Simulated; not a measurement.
# MgO2: scans of the energy surface, part 2 of 3

This session takes MgO2 and sets out to disturb the structure and relax it again and break the symmetry and see whether a relaxation comes back.

DFT r2SCAN, scalar-relativistic, plane waves, PAW.

### 5 Relaxing from there

input.yaml, as its differences from that of step 4:

```diff
@@ -30 +30,10 @@
   eigenvalues: true
+  write_density: true
+  write_potential: true
+  elf: true
+  volumetric_format: npy
+relax:
+  adjacent_minimum: "off"
+  f_tol: 0.01
+  max_steps: 80
+  cell: { stress_tol: 0.1 }
```

Started as:

```bash
dft run input.yaml --threads 2 --pin off --max-ram 5120MiB --backend cpu --events-out ev --progress --plain --runs-dir out
```

The log of the run:

```text
Warning: RAYON_NUM_THREADS=2 ignored (pool sized by the plan → 2); use --threads N
Engine: dft, x86_64-unknown-linux-gnu
Pseudopotentials: kind: paw
Pseudopotential: Mg, paw, valence charge 10, recommended cutoff 500 eV (meta_gga), Mg.paw
Pseudopotential: O, paw, valence charge 6, recommended cutoff 500 eV (meta_gga), O.paw
Functional definition: r2SCAN
  parameter k0 = 0.174
  parameter k1 = 0.065
  parameter a1 = 4.9479
  exchange = r2scan_x(k0 = k0, k1 = k1, a1 = a1)
  correlation = r2scan_c
Crystal: 12 atoms, lattice volume = 112.971 Å³
Basis set: ecut = 500 eV, 2897 PW (Γ), exchange–correlation on 144×144×144 points (64 copies of the dense FFT grid, shifted against one another)
Bands: 56, of which v1, the nominal top of the filled ones, is band 44 counted from 1 (43 counted from 0)
Symmetry: 1 space group operations
Space group: P1 (ITA 1), of the structure as read, at distance tolerance 4.8e-5 Å
k-points: 112 of 216 (time reversal used)
Non-local potential: Mg, projectors of the file, l = 0: 3, l = 1: 2, l = 2: 1
Non-local potential: O, projectors of the file, l = 0: 2, l = 1: 2, l = 2: 1
PAW form: soft (Blöchl's): semilocal exchange-correlation on the pseudo side does not see the compensation charge
PAW frozen core: Mg, regenerated for the run's functional (the file was generated under x = pbe(κ = 0.804, μ = 0.2195149727645171), c = pbe(β = 0.06672455060314922))
PAW frozen core: O, regenerated for the run's functional (the file was generated under x = pbe(κ = 0.804, μ = 0.2195149727645171), c = pbe(β = 0.06672455060314922))
PAW one-centre angular grid: Mg, 302 points (default); XC on 224 Gauss nodes
PAW one-centre angular grid: O, 302 points (default); XC on 160 Gauss nodes
Initial density: superposition of atomic densities (neutral atoms: chi_scale 0, normalization atom), corrected by the library's trained network
Initial wavefunctions: pseudopotential atomic-orbital guess
Functional: x = r2scan, c = r2scan; τ floored in thin density (d = 2e-4 eV/Å³)
SCF iter   1: F=—  HF=-12254.862354 eV  |F-HF|=—  |Δ(HF+E_count)|=         —  Δρ=9.59e-3  dr2=4.22e-2  dr2_τ=5.79e-1  ethr=1.77e-3  ⟨swp⟩=6.0  Hψ=24555  notcnv=0  defer=93
preconditioner: auto → Resta (q_TF=auto, 2.617 Å⁻¹)  ε∞=3.3  [insulator: Δε(μ)=3.118 eV  Ē_g=17.194 eV  σ=0.050 eV  W_gap=1.00  n_scr=32 (ndim 8)  ℏωp=26.1 eV  f_vac=0.001  D(μ)=0.00/eV (n_scr^D=0)  ε∞_Penn≈3.3]
SCF iter   2: F=—  HF=-12255.169180 eV  |F-HF|=—  |Δ(HF+E_count)|=   3.07e-1  Δρ=4.51e-3  dr2=1.13e-2  dr2_τ=1.10e-3  ethr=4.79e-5  ⟨swp⟩=2.0  Hψ=12682  notcnv=0  defer=871
SCF iter   3: F=—  HF=-12255.170148 eV  |F-HF|=—  |Δ(HF+E_count)|=   9.67e-4  Δρ=1.61e-3  dr2=1.72e-3  dr2_τ=2.34e-4  ethr=1.29e-5  ⟨swp⟩=3.0  Hψ=11107  notcnv=0  defer=871
SCF iter   4: F=—  HF=-12255.170407 eV  |F-HF|=—  |Δ(HF+E_count)|=   2.60e-4  Δρ=6.26e-4  dr2=3.81e-4  dr2_τ=5.50e-5  ethr=1.96e-6  ⟨swp⟩=2.0  Hψ=7833  notcnv=0  defer=871
SCF iter   5: F=—  HF=-12255.170378 eV  |F-HF|=—  |Δ(HF+E_count)|=   2.91e-5  Δρ=2.72e-4  dr2=7.07e-5  dr2_τ=1.15e-5  ethr=4.33e-7  ⟨swp⟩=2.0  Hψ=7977  notcnv=0  defer=871
SCF iter   6: F=—  HF=-12255.170372 eV  |F-HF|=—  |Δ(HF+E_count)|=   6.26e-6  Δρ=7.62e-5  dr2=4.75e-6  dr2_τ=6.19e-7  ethr=8.04e-8  ⟨swp⟩=2.0  Hψ=7665  notcnv=0  defer=871
SCF iter   7: F=—  HF=-12255.170374 eV  |F-HF|=—  |Δ(HF+E_count)|=   1.54e-6  Δρ=4.01e-5  dr2=1.35e-6  dr2_τ=2.26e-7  ethr=5.40e-9  ⟨swp⟩=2.0  Hψ=8537  notcnv=0  defer=871
SCF iter   8: F=-12255.170373 eV  HF=-12255.170373 eV  |F-HF|=1.34e-8  |Δ(HF+E_count)|=   1.71e-7  Δρ=7.57e-6  dr2=3.69e-8  dr2_τ=9.24e-9  ethr=1.14e-10  ⟨swp⟩=14.2  Hψ=48272  notcnv=0
SCF 1 converged in 8 iterations: F = -12255.170373 eV  dr2 = 3.69e-8
relax step   1: F+E_penalty+E_count = -12255.17037340 eV  Δ(F+E_penalty+E_count) = +0.000e0 eV  max|allowed force component| = 2.931e0 eV/Å  Δτ_max = 0.0000 Å  P = +2.648 GPa  Ω = 112.971 Å³  (8 SCF iters, dr2 threshold 1.00e-7 eV, accepted)
Crystal: 12 atoms, lattice volume = 113.018 Å³
Basis set: ecut = 500 eV, 2901 PW (Γ), exchange–correlation on 144×144×144 points (64 copies of the dense FFT grid, shifted against one another)
Initial density: handed on by an earlier stage of this run
Initial wavefunctions: those handed on with the density
iter 1 solved again at ethr=1.53e-4 eV; its pass at ethr=3.10e-3 eV (dr2=1.35e-1 eV) is discarded
SCF iter   1: F=—  HF=-12255.572177 eV  |F-HF|=—  |Δ(HF+E_count)|=         —  Δρ=2.22e-2  dr2=1.35e-1  dr2_τ=5.61e-1  ethr=1.53e-4  ⟨swp⟩=2.8  Hψ=24056  notcnv=0
preconditioner: auto → Resta (q_TF=auto, 2.617 Å⁻¹)  ε∞=3.3  [insulator: Δε(μ)=3.764 eV  Ē_g=17.076 eV  σ=0.050 eV  W_gap=1.00  n_scr=32 (ndim 8)  ℏωp=26.1 eV  f_vac=0.000  D(μ)=0.00/eV (n_scr^D=0)  ε∞_Penn≈3.3]
SCF iter   2: F=—  HF=-12255.654011 eV  |F-HF|=—  |Δ(HF+E_count)|=   8.18e-2  Δρ=1.09e-2  dr2=2.73e-2  dr2_τ=5.38e-3  ethr=1.53e-4  ⟨swp⟩=2.1  Hψ=10649  notcnv=0
SCF iter   3: F=—  HF=-12255.668014 eV  |F-HF|=—  |Δ(HF+E_count)|=   1.40e-2  Δρ=3.67e-3  dr2=5.33e-3  dr2_τ=1.20e-3  ethr=3.10e-5  ⟨swp⟩=2.0  Hψ=10752  notcnv=0
SCF iter   4: F=—  HF=-12255.669095 eV  |F-HF|=—  |Δ(HF+E_count)|=   1.08e-3  Δρ=6.89e-4  dr2=2.61e-4  dr2_τ=5.17e-5  ethr=6.05e-6  ⟨swp⟩=2.0  Hψ=9302  notcnv=0
SCF iter   5: F=—  HF=-12255.669172 eV  |F-HF|=—  |Δ(HF+E_count)|=   7.69e-5  Δρ=2.18e-4  dr2=3.05e-5  dr2_τ=3.75e-6  ethr=2.96e-7  ⟨swp⟩=2.0  Hψ=8682  notcnv=0
SCF iter   6: F=—  HF=-12255.669183 eV  |F-HF|=—  |Δ(HF+E_count)|=   1.18e-5  Δρ=1.06e-4  dr2=9.34e-6  dr2_τ=1.65e-6  ethr=3.46e-8  ⟨swp⟩=2.0  Hψ=9238  notcnv=0
SCF iter   7: F=-12255.669183 eV  HF=-12255.669183 eV  |F-HF|=9.97e-8  |Δ(HF+E_count)|=   7.44e-7  Δρ=3.14e-5  dr2=7.20e-7  dr2_τ=8.81e-8  ethr=1.36e-9  ⟨swp⟩=10.1  Hψ=43458  notcnv=0
SCF 2 converged in 7 iterations: F = -12255.669183 eV  dr2 = 7.20e-7
relax step   2: F+E_penalty+E_count = -12255.66918271 eV  Δ(F+E_penalty+E_count) = -4.988e-1 eV  max|allowed force component| = 1.319e0 eV/Å  Δτ_max = 0.0574 Å  P = +0.965 GPa  Ω = 113.018 Å³  energy of the carried Pulay correction = -3.241e-5 eV  (7 SCF iters, dr2 threshold 1.20e-6 eV, accepted)
Crystal: 12 atoms, lattice volume = 113.001 Å³
iter 1 solved again at ethr=2.16e-4 eV; its pass at ethr=3.10e-3 eV (dr2=1.90e-1 eV) is discarded
SCF iter   1: F=—  HF=-12255.782436 eV  |F-HF|=—  |Δ(HF+E_count)|=         —  Δρ=2.40e-2  dr2=1.90e-1  dr2_τ=6.17e-1  ethr=2.16e-4  ⟨swp⟩=2.8  Hψ=24297  notcnv=0
preconditioner: auto → Resta (q_TF=auto, 2.617 Å⁻¹)  ε∞=3.3  [insulator: Δε(μ)=4.684 eV  Ē_g=17.066 eV  σ=0.050 eV  W_gap=1.00  n_scr=32 (ndim 8)  ℏωp=26.1 eV  f_vac=0.000  D(μ)=0.00/eV (n_scr^D=0)  ε∞_Penn≈3.3]
SCF iter   2: F=—  HF=-12255.915400 eV  |F-HF|=—  |Δ(HF+E_count)|=   1.33e-1  Δρ=1.21e-2  dr2=4.86e-2  dr2_τ=5.32e-3  ethr=2.16e-4  ⟨swp⟩=3.1  Hψ=11660  notcnv=0
SCF iter   3: F=—  HF=-12255.933085 eV  |F-HF|=—  |Δ(HF+E_count)|=   1.77e-2  Δρ=2.60e-3  dr2=4.40e-3  dr2_τ=8.93e-4  ethr=5.52e-5  ⟨swp⟩=2.0  Hψ=12550  notcnv=0  defer=7
SCF iter   4: F=—  HF=-12255.933177 eV  |F-HF|=—  |Δ(HF+E_count)|=   9.18e-5  Δρ=8.28e-4  dr2=5.14e-4  dr2_τ=9.96e-5  ethr=5.01e-6  ⟨swp⟩=2.0  Hψ=8636  notcnv=0  defer=7
SCF iter   5: F=—  HF=-12255.933176 eV  |F-HF|=—  |Δ(HF+E_count)|=   5.61e-7  Δρ=3.26e-4  dr2=5.62e-5  dr2_τ=7.69e-6  ethr=5.84e-7  ⟨swp⟩=2.0  Hψ=8361  notcnv=0  defer=7
SCF iter   6: F=—  HF=-12255.933197 eV  |F-HF|=—  |Δ(HF+E_count)|=   2.10e-5  Δρ=7.80e-5  dr2=4.20e-6  dr2_τ=5.53e-7  ethr=6.39e-8  ⟨swp⟩=2.6  Hψ=9760  notcnv=0  defer=7
SCF iter   7: F=-12255.933198 eV  HF=-12255.933198 eV  |F-HF|=3.09e-7  |Δ(HF+E_count)|=   1.23e-6  Δρ=2.72e-5  dr2=6.27e-7  dr2_τ=9.47e-8  ethr=1.36e-9  ⟨swp⟩=12.4  Hψ=51284  notcnv=0
SCF 3 converged in 7 iterations: F = -12255.933198 eV  dr2 = 6.27e-7
  Residual-converged pass: ⟨swp⟩=1.0  Hψ=6721  notcnv=0  max |occ|·‖R‖ = 7.1e-9 eV (tolerance 1.0e-8 eV)  dr2=6.27e-7  dr2_τ=9.47e-8  dr2_onsite=4.10e-8  max |Δocc| = 0.0e0
relax step   3: F+E_penalty+E_count = -12255.93319807 eV  Δ(F+E_penalty+E_count) = -2.640e-1 eV  max|allowed force component| = 1.278e-2 eV/Å  Δτ_max = 0.0767 Å  P = -0.036 GPa  Ω = 113.001 Å³  energy of the carried Pulay correction = -2.086e-5 eV  (7 SCF iters, dr2 threshold 1.20e-6 eV, accepted)
[... 9 lines left out ...]
relax step   4: F+E_penalty+E_count = -12255.93354942 eV  Δ(F+E_penalty+E_count) = -3.514e-4 eV  max|allowed force component| = 6.546e-3 eV/Å  Δτ_max = 0.0018 Å  P = +0.015 GPa  Ω = 112.957 Å³  energy of the carried Pulay correction = +9.434e-6 eV  (5 SCF iters, dr2 threshold 2.11e-7 eV, accepted)
[... 8 lines left out ...]
relax step   5: F+E_penalty+E_count = -12255.93357311 eV  Δ(F+E_penalty+E_count) = -2.369e-5 eV  max|allowed force component| = 1.525e-3 eV/Å  Δτ_max = 0.0005 Å  P = -0.001 GPa  Ω = 112.972 Å³  energy of the carried Pulay correction = -5.534e-7 eV  (4 SCF iters, dr2 threshold 3.67e-8 eV, accepted)
Initial wavefunctions: pseudopotential atomic-orbital guess (no wavefunctions were taken with the density)
iter 1 solved again at ethr=4.87e-9 eV; its pass at ethr=3.10e-3 eV (dr2=4.29e-6 eV) is discarded
SCF iter   1: F=—  HF=-12255.933573 eV  |F-HF|=—  |Δ(HF+E_count)|=         —  Δρ=6.84e-6  dr2=3.32e-8  dr2_τ=5.05e-9  ethr=4.87e-9  ⟨swp⟩=4.1  Hψ=45958  notcnv=0
SCF iter   2: F=—  HF=-12255.933573 eV  |F-HF|=—  |Δ(HF+E_count)|=   4.38e-8  Δρ=3.29e-6  dr2=8.73e-9  dr2_τ=1.14e-9  ethr=3.77e-11  ⟨swp⟩=2.0  Hψ=10439  notcnv=0
SCF iter   3: F=—  HF=-12255.933573 eV  |F-HF|=—  |Δ(HF+E_count)|=   2.43e-9  Δρ=1.73e-6  dr2=2.85e-9  dr2_τ=2.36e-10  ethr=9.92e-12  ⟨swp⟩=2.0  Hψ=9202  notcnv=0
SCF iter   4: F=-12255.933573 eV  HF=-12255.933573 eV  |F-HF|=2.55e-11  |Δ(HF+E_count)|=   1.00e-9  Δρ=2.71e-7  dr2=7.48e-11  dr2_τ=1.21e-11  ethr=1.00e-12  ⟨swp⟩=6.3  Hψ=33191  notcnv=0
SCF 6 converged in 4 iterations: F = -12255.933573 eV  dr2 = 7.48e-11
relax step   6: F+E_penalty+E_count = -12255.93357312 eV  Δ(F+E_penalty+E_count) = -1.051e-8 eV  max|allowed force component| = 1.512e-3 eV/Å  Δτ_max = 0.0000 Å  P = +0.002 GPa  Ω = 112.972 Å³  stress off target by 8.94e-3 GPa  SCF on the basis re-selected at this cell (its energy is not comparable with the rows above)  (4 SCF iters)
basis re-selected at this cell: Δ(F+E_penalty+E_count) = -1.051e-8 eV, ΔP = +0.003 GPa vs the last step (what re-selecting the basis moved, of the pressure what is left beyond the Pulay correction that the steps carried, after the strain that the cell walked since its last selection, with what the two solves' SCF thresholds leave and, on support functions, any second-order correction that the steps lacked; it is no measure of the basis error at this ecutwfc). This SCF's stress stands 8.94e-3 GPa from its target on what of the cell is left free (relax.cell.stress_tol is 1.00e-1 GPa) and its largest allowed force component is 1.51e-3 eV/Å (relax.f_tol is 1.00e-2 eV/Å): within both
SCF converged after 4 iterations
Free energy (F): -12255.933573 eV
Harris-Foulkes:  -12255.933573 eV  (|F-HF|=2.55e-11)
Internal energy: -12255.933573 eV  (E = F + TS)
E sigma→0 (E₀):  -12255.933573 eV
Fermi energy:    8.937472 eV
--- Per-component energies (eV) ---
  E_band       = -1416.705026
  E_kinetic    = 1717.336633
  E_local      = -8047.802547  (includes V_loc(G=0)·N_el)
  E_nonlocal   = 763.878191
  E_hartree    = 2777.597096
  E_xc         = -698.499402
  E_vxc        = -1008.759997  (∫ρ·V_xc dr)
  E_paw        = -2461.305354  (= ΣΔE_a)
  E_vpaw       = -462.533255  (= ΣTr[D̂ρ^β])
  E_aug_tail   = 0.008328  (compensation charges beyond the density's cutoff)
  E_vtau       = 65.973440  (kinetic-family band-sum trace: ∫τ·v_τ [+ j·A + Jᵃ·Aᵃ] dr)
  E_ewald      = -6306.786158
  E_core_change = -0.360360  (= ΣΔE_core)
  E_smearing   = -0.000000  (= −TS)
  E_closure    = -0.000000  (closes the sum)
  Σ components = -12255.933573   (vs F -12255.933573, Δ=0.00e0)
--- Forces (eV/Å), atoms counted from 1 ---
  atom   1  Mg    -0.00063165    -0.00034249     0.00031030
  atom   2  Mg    -0.00097665     0.00002066     0.00053905
  atom   3  Mg    -0.00031751     0.00039631    -0.00023078
  atom   4  Mg    -0.00114219    -0.00006708    -0.00031134
  atom   5  O     -0.00004180    -0.00126850    -0.00112622
  atom   6  O     -0.00039573    -0.00059162     0.00057041
  atom   7  O      0.00119815    -0.00070008    -0.00076208
  atom   8  O      0.00151109    -0.00056302     0.00032329
  atom   9  O     -0.00073172     0.00095483    -0.00033321
  atom  10  O     -0.00043194     0.00132821     0.00057076
  atom  11  O      0.00120352    -0.00000771    -0.00062272
  atom  12  O      0.00074808     0.00083503     0.00106537
  max |Σ_I F_I| component: 8.36e-6 eV/Å
--- Stress (GPa, compression-positive) ---
        0.004063       0.002053       0.005625
        0.002053       0.000089       0.000261
        0.005624       0.000261       0.001579
  P = ⅓ Tr σ = 0.0019 GPa (0.019 kbar)
--- Band table (eV; the first three rows and the last of 112) ---
  k-point 0: bands = ["-68.7334", "-68.7320", "-68.7317", "-68.7312", "-33.8615", "-33.8615", "-33.8615", "-33.8546", "-33.8490", "-33.8490", "-33.8489", "-33.8464", "-33.8464", "-33.8406", "-33.8406", "-33.8405", "-15.5969", "-14.8131", "-14.8131", "-14.8130", "-8.9714", "-8.9712", "-8.9711", "-8.5655", "0.7392", "1.0857", "1.0858", "1.0859", "1.2968", "1.2969", "1.2969", "2.1909", "2.1909", "3.1902", "3.1903", "3.1905", "4.6982", "4.6983", "4.6985", "6.0947", "6.0948", "6.0949", "6.5826", "6.5827", "11.9582", "11.9587", "11.9591", "11.9805", "13.9577", "18.4344", "18.4350", "18.4352", "19.3595", "19.3605", "19.3623", "20.1968"]
  k-point 1: bands = ["-68.7333", "-68.7321", "-68.7317", "-68.7312", "-33.8607", "-33.8607", "-33.8603", "-33.8544", "-33.8498", "-33.8492", "-33.8484", "-33.8472", "-33.8462", "-33.8421", "-33.8412", "-33.8411", "-15.5446", "-14.8653", "-14.8068", "-14.8068", "-8.9722", "-8.9707", "-8.9536", "-8.6031", "0.5785", "0.6721", "0.9001", "1.0113", "1.4600", "1.5003", "1.7971", "2.0685", "2.2815", "3.0179", "3.0481", "3.2009", "4.8469", "4.9073", "4.9330", "6.0711", "6.0847", "6.1684", "6.4950", "6.5742", "11.6965", "11.8378", "11.9165", "11.9521", "14.4128", "18.2400", "18.3995", "18.4779", "19.1561", "19.1597", "19.4146", "20.1517"]
  k-point 2: bands = ["-68.7330", "-68.7323", "-68.7317", "-68.7313", "-33.8585", "-33.8584", "-33.8568", "-33.8544", "-33.8521", "-33.8497", "-33.8489", "-33.8473", "-33.8459", "-33.8455", "-33.8427", "-33.8425", "-15.4013", "-15.0086", "-14.7943", "-14.7942", "-8.9731", "-8.9705", "-8.8991", "-8.6977", "0.3412", "0.3428", "0.7460", "0.8606", "1.7010", "1.7787", "1.8801", "2.3019", "2.4431", "2.7436", "2.7672", "3.1548", "5.2404", "5.3328", "5.3681", "5.9927", "6.0123", "6.2112", "6.3217", "6.5388", "11.3805", "11.5686", "11.8413", "11.8816", "15.3343", "17.4005", "18.2748", "18.3983", "19.0519", "19.4283", "19.6970", "20.0168"]
  k-point 111: bands = ["-68.7325", "-68.7324", "-68.7319", "-68.7315", "-33.8656", "-33.8655", "-33.8653", "-33.8653", "-33.8446", "-33.8446", "-33.8443", "-33.8441", "-33.8424", "-33.8424", "-33.8419", "-33.8419", "-14.9435", "-14.9434", "-14.9433", "-14.9433", "-9.0176", "-9.0175", "-9.0171", "-9.0170", "1.0599", "1.0600", "1.0604", "1.0607", "1.0896", "1.0896", "1.0897", "1.0899", "3.1126", "3.1126", "3.1128", "3.1128", "5.8682", "5.8682", "5.8684", "5.8685", "6.0343", "6.0343", "6.0347", "6.0347", "11.8913", "11.8916", "11.8921", "11.8923", "16.9471", "16.9474", "16.9479", "16.9481", "19.0112", "19.0114", "19.0122", "19.0129"]
--- Relaxed structure (5 steps of the walk, 5 accepted, 1 SCFs on fresh bases) ---
  F+E_penalty+E_count = -12255.93357312 eV   max|allowed force component| = 1.512e-3 eV/Å   (the final SCF, on the basis selected at the relaxed cell)
  cell:  # Å, volume = 112.9717 Å³
    - [4.834127396613381, -1.0949489504415415e-5, -4.79181063332574e-7]
    - [-1.0949489504415415e-5, 4.834240698535452, -3.615003087055989e-5]
    - [-4.79181063332574e-7, -3.615003087055989e-5, 4.834186183838567]
  atoms:
    - { symbol: Mg, position: [1.0519031984264975e-5, 0.5000091359095182, 0.4999944769641684] }
    - { symbol: Mg, position: [0.5000229737213747, 0.4999976595334524, -1.6189853926914938e-5] }
    - { symbol: Mg, position: [0.5000044153411901, -7.903147042186487e-6, 0.5000033835415475] }
    - { symbol: Mg, position: [2.4578036565519812e-5, 1.095047667950355e-6, 1.1078260290621918e-5] }
    - { symbol: O, position: [0.41116553540011347, 0.08886416272358937, 0.9111812923060921] }
    - { symbol: O, position: [0.08883406861086877, 0.9111857090041101, 0.41116722499180663] }
    - { symbol: O, position: [0.9111437531514773, 0.4111776019806473, 0.08885231666116611] }
    - { symbol: O, position: [0.5888067966793159, 0.5888504308831406, 0.588824240642159] }
    - { symbol: O, position: [0.4111737020098122, 0.41113481032763305, 0.41115462287737325] }
    - { symbol: O, position: [0.08884549104346705, 0.5888048625992355, 0.9111586552892463] }
    - { symbol: O, position: [0.9111421033145956, 0.08883818264049397, 0.5888547984462216] }
    - { symbol: O, position: [0.5888260636592354, 0.9111442526975535, 0.08881409987385477] }
```

It took 3.1 min on 2 threads of Intel Xeon 6975P-C (Granite Rapids), shared host; peak memory 1.1 GiB.

The steps of the relaxation:

```csv
step,E - E(step 1) (eV/cell),largest force component (eV/Å),pressure (GPa),volume (Å³)
1,0.0000,2.9306,2.65,112.97
2,-0.4988,1.3186,0.96,113.02
3,-0.7628,0.0128,-0.04,113.00
4,-0.7632,0.0065,0.01,112.96
5,-0.7632,0.0015,0.00,112.97
6,-0.7632,0.0015,0.00,112.97
```

Step 1 is the start. Step 6 repeats the geometry before it on a plane-wave basis chosen anew for that cell, so its energy need not be comparable with the rows above.

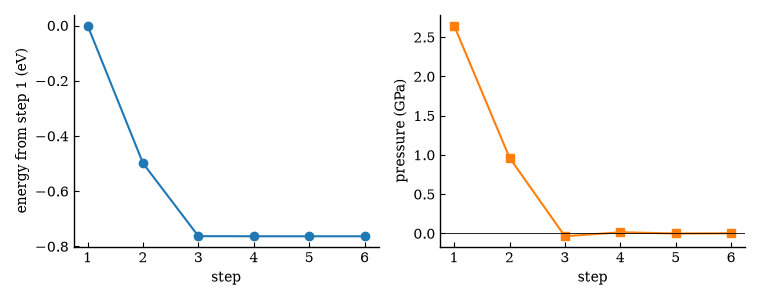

Energy and pressure along the relaxation.

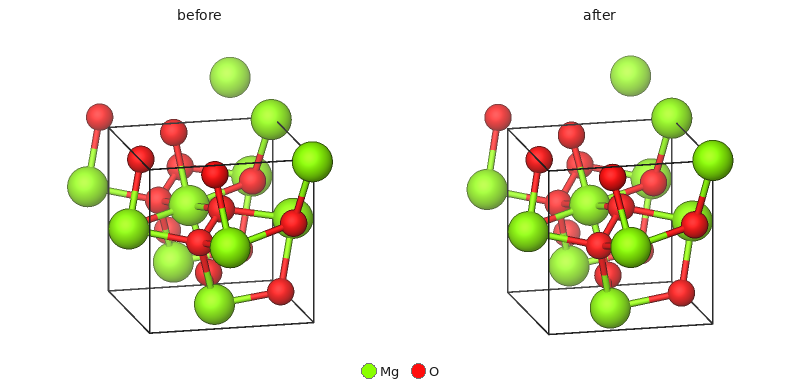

Before and after, at one scale.

|  | before | after | change |
| --- | --- | --- | --- |
| a (Å) | 4.834 | 4.834 | 0.0 % |
| b (Å) | 4.834 | 4.834 | 0.0 % |
| c (Å) | 4.834 | 4.834 | 0.0 % |
| volume (Å³/atom) | 9.41 | 9.41 | 0.0 % |
| shortest distance (Å) | 1.362 | 1.488 | +9.2 % |
| space group (0.01 Å) | P1 | Pa-3 | changed |

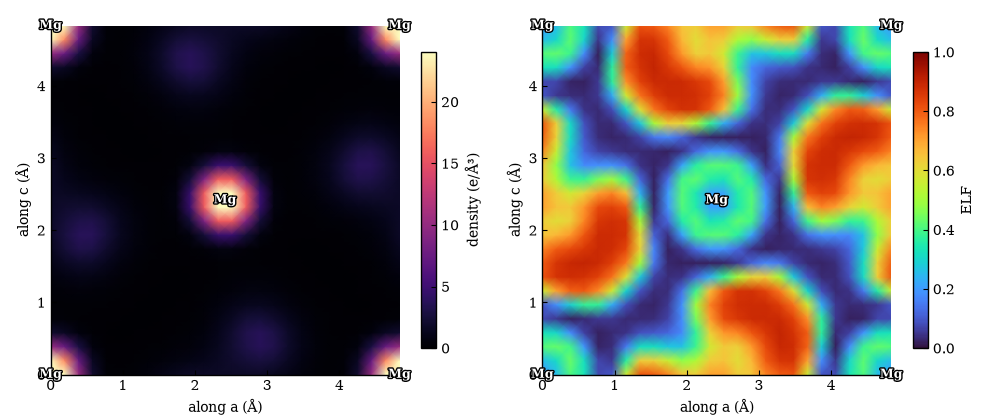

Density (left) and ELF (right) in a lattice plane of the grid's cell (edges 4.83 and 4.83 Å, at 0.000 of the third edge), which holds Mg. Only atoms in the plane are labelled; the density scale stops at 24.04 e/Å³. Both are smooth fields of the valence electrons: close to the nuclei they are not physical.

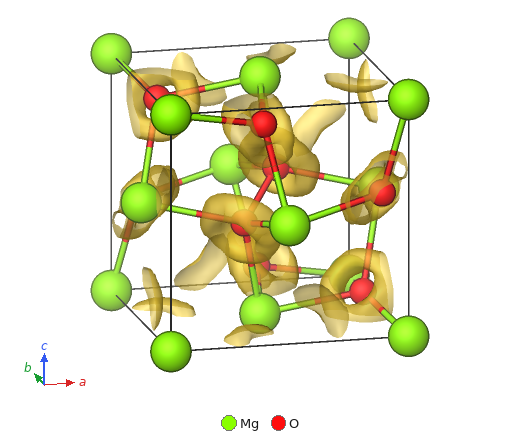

Surface of ELF = 0.84, drawn in one cell.

The highest ELF values outside the cores: 0.91 on the O–Mg line, 0.8 Å from O; 0.90 beside O, off the lines to its neighbours, 0.6 Å from O; 0.90 in the shell around O, 0.6 Å from O.

(Part 2 of 3 ends here.)
